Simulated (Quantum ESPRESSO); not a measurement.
# Band structure of PbS

PbS (space group R3̄m, No. 166), with a = 4.191 Å and c = 9.936 Å. The plot shows bands computed with LDA in Quantum ESPRESSO (a plane-wave cutoff of 544 eV and 8 × 8 × 8 k-points). Dots are the computed points. Zero is the Fermi level.

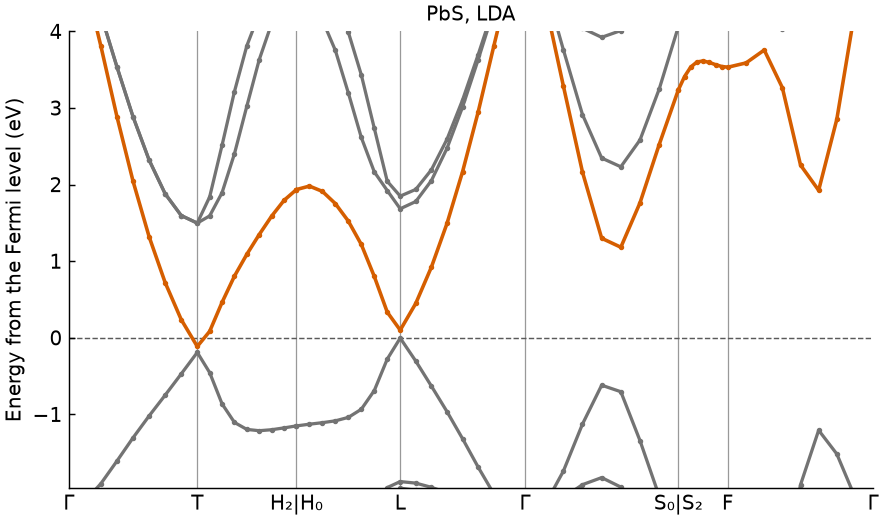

One band crosses the Fermi level on these lines, so there is no gap. It runs from −0.11 eV at T to 5.09 eV at Γ. The run leaves out spin–orbit coupling, which for Pb splits and shifts bands noticeably. This is not the usual form of PbS, which has the space group Fm3̄m.

Measured cost of this study's runs, whether or not they are used above (Quantum ESPRESSO's pw.x, LDA, PbS, 2 atoms, cutoff 40 Ry), all on 4 MPI ranks of Arm Neoverse V2, shared host:

| run | k-mesh | wall time |
| --- | --- | --- |
| SCF | 8×8×8 | 7.9 s |
| bands at fixed density | – | 9.2 s |

Each time is that of one step. Some steps read the files of earlier runs, which need not all be listed here.

[This study's Quantum ESPRESSO runs used version 7.5.]
